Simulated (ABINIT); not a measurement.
**Effective mass calculation of BiBrO (part 1 of 3)**

The run: effective mass calculation of BiBrO (P4/nmm, 6 atoms in the cell). Method and program: Kohn-Sham DFT of a periodic cell, PBEsol, PseudoDojo NC SR PBEsol v0.4.1 standard, no spin polarisation (ABINIT 10.8.3).

The structure derives from an entry of the Crystallography Open Database.

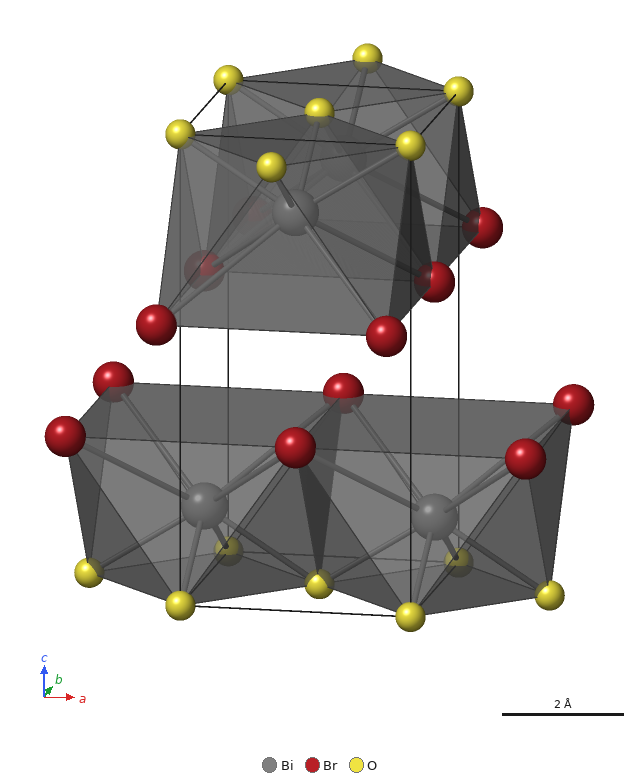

Figure 1. The input geometry (polyhedral view of the cell of the calculation, seen slightly off an axis; polyhedra are completed across the faces of the cell).

Input:
```
# Datasets
ndtset 3

# Pseudopotentials
pp_dirpath "./"
pseudos "Bi.upf, Br.upf, O.upf"

# Structure
acell 7.400167504 7.400167504 15.2633179086
rprim
     1.0000000000     0.0000000000     0.0000000000
     0.0000000000     1.0000000000     0.0000000000
     0.0000000000     0.0000000000     1.0000000000
ntypat 3
znucl 83 35 8
natom 6
typat 1 1 2 2 3 3
xred
            1/2            0.0   0.8460000000
            0.0            1/2   0.1540000000
            1/2            0.0   0.3470000000
            0.0            1/2   0.6530000000
            1/2            1/2            0.0
            0.0            0.0            0.0

# Plane-wave basis
ecut 36.0

# Exchange and correlation
ixc -116133

# Bands and occupations
occopt 1

# SCF cycle
nstep 80
diemac 6.0

# Output
iomode 3
prteig 0
prtebands 0

# Dataset 1: ground state
kptopt1 1
ngkpt1 5 5 3
nshiftk1 1
shiftk1 0.0 0.0 0.0
nband1 28
tolvrs1 1.0e-14
prtden1 1
prtwf1 0

# Datasets 2 and 3: the band edges
kptopt2 0
nkpt2 2
kpt2
  0.4000000000 0.0 1/3
  0.0 0.0 1/3
istwfk2 2*1
nband2 34
getden2 1
kptopt3 0
nkpt3 2
kpt3
  0.4000000000 0.0 1/3
  0.0 0.0 1/3
istwfk3 2*1
nband3 34
getden3 1

# Dataset 2: bands at fixed density
iscf2 -2
nbdbuf2 2
tolwfr2 1.0e-20
nstep2 200

# Dataset 3: effective masses
iscf3 -3
getwfk3 2
rfelfd3 2
rfdir3 1 1 1
nqpt3 1
qpt3 0.0 0.0 0.0
tolwfr3 1.0e-20
nbdbuf3 2
nstep3 200
efmas3 1
efmas_bands3 28 28 29 29
efmas_calc_dirs3 1
efmas_n_dirs3 5
efmas_dirs3
  1 0 0
  0 1 0
  0 0 1
  1 1 0
  1 1 1
efmas_ntheta3 40
prtwf3 0
prtden3 0
prtpot3 0
```

Run on 1 thread of AMD EPYC (Zen 3), 32 GiB of memory available, shared host.

Launch command:
```bash
abinit run.abi > log 2>&1
```

What the program printed:
```
.Version 10.8.3 of ABINIT
 DATASET    1 : space group P4/n m m (#129); Bravais tP (primitive tetrag.)
================================================================================
 Values of the parameters that define the memory need for DATASET  1.
     intxc =       0    ionmov =       0      iscf =       7    lmnmax =       6
     lnmax =       6     mgfft =      90  mpssoang =       3    mqgrid =    4123
     natom =       6  nloc_mem =       1    nspden =       1   nspinor =       1
    nsppol =       1      nsym =      16    n1xccc =    2501    ntypat =       3
    occopt =       1   xclevel =       2
       mpw =        8657          nfft =      144000          nkpt =          12
================================================================================
================================================================================

 DATASET    2 : space group P4/n m m (#129); Bravais tP (primitive tetrag.)
================================================================================
 Values of the parameters that define the memory need for DATASET  2.
     intxc =       0    ionmov =       0      iscf =      -2    lmnmax =       6
     lnmax =       6     mgfft =      90  mpssoang =       3    mqgrid =    4123
     natom =       6  nloc_mem =       1    nspden =       1   nspinor =       1
    nsppol =       1      nsym =      16    n1xccc =    2501    ntypat =       3
    occopt =       1   xclevel =       2
       mpw =        8608          nfft =      144000          nkpt =           2
================================================================================
================================================================================

 DATASET    3 : space group P4/n m m (#129); Bravais tP (primitive tetrag.)
================================================================================
 Values of the parameters that define the memory need for DATASET  3 (RF).
     intxc =       0      iscf =      -3    lmnmax =      18     lnmax =       6
     mgfft =      90  mpssoang =       3    mqgrid =    4123     natom =       6
  nloc_mem =       1    nspden =       1   nspinor =       1    nsppol =       1
      nsym =      16    n1xccc =    2501    ntypat =       3    occopt =       1
   xclevel =       2
      nfft =      144000          nkpt =           2
================================================================================
================================================================================

--------------------------------------------------------------------------------
------------- Echo of variables that govern the present computation ------------
--------------------------------------------------------------------------------
 -outvars: echo values of preprocessed input variables --------
            acell      7.4001675040E+00  7.4001675040E+00  1.5263317909E+01 Bohr
              amu      2.08980370E+02  7.99040000E+01  1.59994000E+01
           diemac      6.00000000E+00
             ecut      3.60000000E+01 Hartree
           getden1          0
           getden2          1
           getden3          1
           getwfk1          0
           getwfk2          0
           getwfk3          2
             iscf1          7
             iscf2         -2
             iscf3         -3
              ixc     -116133
           jdtset        1    2    3
           kptopt1          1
           kptopt2          0
           kptopt3          0
         kptrlatt        5    0    0      0    5    0      0    0    3
          kptrlen1     3.70008375E+01
          kptrlen2     3.00000000E+01
          kptrlen3     3.00000000E+01
            natom           6
            nband1         28
            nband2         34
            nband3         34
           nbdbuf1          0
           nbdbuf2          2
           nbdbuf3          2
           ndtset           3
            ngfft          40      40      90
             nkpt1         12
             nkpt2          2
             nkpt3          2
             nqpt1          0
             nqpt2          0
             nqpt3          1
            nstep1         80
            nstep2        200
            nstep3        200
             nsym          16
           ntypat           3
        optdriver1          0
        optdriver2          0
        optdriver3          1
           prtden1          1
           prtden2          1
           prtden3          0
        prtebands           0
           prteig           0
            prtwf1          0
            prtwf2          1
            prtwf3          0
           rfelfd1          0
           rfelfd2          0
           rfelfd3          2
           shiftk1     0.00000000E+00  0.00000000E+00  0.00000000E+00
           shiftk2     5.00000000E-01  5.00000000E-01  5.00000000E-01
           shiftk3     5.00000000E-01  5.00000000E-01  5.00000000E-01
          spgroup         129
           tolvrs1     1.00000000E-14
           tolvrs2     0.00000000E+00
           tolvrs3     0.00000000E+00
           tolwfr1     0.00000000E+00
           tolwfr2     1.00000000E-20
           tolwfr3     1.00000000E-20
            typat      1  1  2  2  3  3
           useylm1          0
           useylm2          0
           useylm3          1
           xangst      1.9579999987E+00  0.0000000000E+00  6.8331419954E+00
                       0.0000000000E+00  1.9579999987E+00  1.2438579992E+00
                       1.9579999987E+00  0.0000000000E+00  2.8027189981E+00
                       0.0000000000E+00  1.9579999987E+00  5.2742809964E+00
                       1.9579999987E+00  1.9579999987E+00  0.0000000000E+00
                       0.0000000000E+00  0.0000000000E+00  0.0000000000E+00
            xcart      3.7000837520E+00  0.0000000000E+00  1.2912766951E+01
                       0.0000000000E+00  3.7000837520E+00  2.3505509579E+00
                       3.7000837520E+00  0.0000000000E+00  5.2963713143E+00
                       0.0000000000E+00  3.7000837520E+00  9.9669465943E+00
                       3.7000837520E+00  3.7000837520E+00  0.0000000000E+00
                       0.0000000000E+00  0.0000000000E+00  0.0000000000E+00
             xred      5.0000000000E-01  0.0000000000E+00  8.4600000000E-01
                       0.0000000000E+00  5.0000000000E-01  1.5400000000E-01
                       5.0000000000E-01  0.0000000000E+00  3.4700000000E-01
                       0.0000000000E+00  5.0000000000E-01  6.5300000000E-01
                       5.0000000000E-01  5.0000000000E-01  0.0000000000E+00
                       0.0000000000E+00  0.0000000000E+00  0.0000000000E+00
            znucl       83.00000   35.00000    8.00000

================================================================================

 chkinp: Checking input parameters for consistency, jdtset=   1.

 chkinp: Checking input parameters for consistency, jdtset=   2.

 chkinp: Checking input parameters for consistency, jdtset=   3.

================================================================================
== DATASET  1 ==================================================================

--- !DatasetInfo
iteration_state: {dtset: 1, }
dimensions: {natom: 6, nkpt: 12, mband: 28, nsppol: 1, nspinor: 1, nspden: 1, mpw: 8657, }
cutoff_energies: {ecut:  36.0, pawecutdg:  -1.0, }
electrons: {nelect:   5.60000000E+01, charge:   0.00000000E+00, occopt:   1.00000000E+00, tsmear:   1.00000000E-02, }
meta: {optdriver: 0, ionmov: 0, optcell: 0, iscf: 7, paral_kgb: 0, }
...

 Real(R)+Recip(G) space primitive vectors, cartesian coordinates (Bohr,Bohr^-1):
 R(1)=  7.4001675  0.0000000  0.0000000  G(1)=  0.1351321  0.0000000  0.0000000
 R(2)=  0.0000000  7.4001675  0.0000000  G(2)=  0.0000000  0.1351321  0.0000000
 R(3)=  0.0000000  0.0000000 15.2633179  G(3)=  0.0000000  0.0000000  0.0655166
 Unit cell volume ucvol=  8.3585713E+02 bohr^3
 Angles (23,13,12)=  9.00000000E+01  9.00000000E+01  9.00000000E+01 degrees

 getcut: wavevector=  0.0000  0.0000  0.0000  ngfft=  40  40  90
         ecut(hartree)=     36.000   => boxcut(ratio)=   2.00125

--- Pseudopotential description ------------------------------------------------
- pspini: atom type   1  psp file is ./Bi.upf
  83.00000  15.00000  180301                  znucl, zion, pspdat
12 -116133 2 -1 1472                          pspcod,pspxc,lmax,lloc,mmax
     nproj     2     2     2

- pspini: atom type   2  psp file is ./Br.upf
  35.00000   7.00000  180301                  znucl, zion, pspdat
12 -116133 2 -1 1098                          pspcod,pspxc,lmax,lloc,mmax
     nproj     2     2     2

- pspini: atom type   3  psp file is ./O.upf
   8.00000   6.00000  180301                  znucl, zion, pspdat
12 -116133 2 -1 936                           pspcod,pspxc,lmax,lloc,mmax
     nproj     2     2     1

   6.72887108E+03                                ecore*ucvol(ha*bohr**3)
--------------------------------------------------------------------------------

================================================================================

--- !BeginCycle
iteration_state: {dtset: 1, }
solver: {iscf: 7, nstep: 80, nline: 4, wfoptalg: 0, }
tolerances: {tolvrs: 1.00E-14, }
...

     iter   Etot(hartree)      deltaE(h)  residm     vres2
 ETOT  1  -227.26920326442    -2.273E+02 1.939E-01 7.308E+02
 ETOT  2  -228.24945646623    -9.803E-01 2.204E-02 2.028E+03
 ETOT  3  -228.34539580568    -9.594E-02 5.062E-02 1.566E+01
 ETOT  4  -228.33838127266     7.015E-03 2.477E-04 1.303E+02
 ETOT  5  -228.34509554889    -6.714E-03 1.932E-04 3.463E+01
 ETOT  6  -228.34906642932    -3.971E-03 3.808E-05 1.203E+00
 ETOT  7  -228.34912846961    -6.204E-05 4.501E-07 5.655E-01
 ETOT  8  -228.34916555822    -3.709E-05 1.463E-07 5.777E-02
 ETOT  9  -228.34917041283    -4.855E-06 3.240E-08 1.560E-05
 ETOT 10  -228.34917041803    -5.199E-09 8.131E-10 4.077E-07
 ETOT 11  -228.34917041805    -2.623E-11 4.158E-11 2.069E-06
 ETOT 12  -228.34917041816    -1.124E-10 2.036E-12 1.522E-07
 ETOT 13  -228.34917041818    -1.785E-11 2.520E-13 8.132E-09
 ETOT 14  -228.34917041819    -4.434E-12 8.707E-15 1.551E-09
 ETOT 15  -228.34917041819    -4.803E-12 2.117E-15 4.959E-12
 ETOT 16  -228.34917041817     1.913E-11 7.546E-17 2.507E-13
 ETOT 17  -228.34917041819    -1.864E-11 1.536E-17 1.783E-14
 ETOT 18  -228.34917041818     9.095E-12 6.576E-19 3.715E-15

 At SCF step   18       vres2   =  3.72E-15 < tolvrs=  1.00E-14 =>converged.

 Cartesian components of stress tensor (hartree/bohr^3)
  sigma(1 1)= -9.28455667E-07  sigma(3 2)=  0.00000000E+00
  sigma(2 2)= -9.28455667E-07  sigma(3 1)=  0.00000000E+00
  sigma(3 3)= -8.01809129E-06  sigma(2 1)=  0.00000000E+00
```
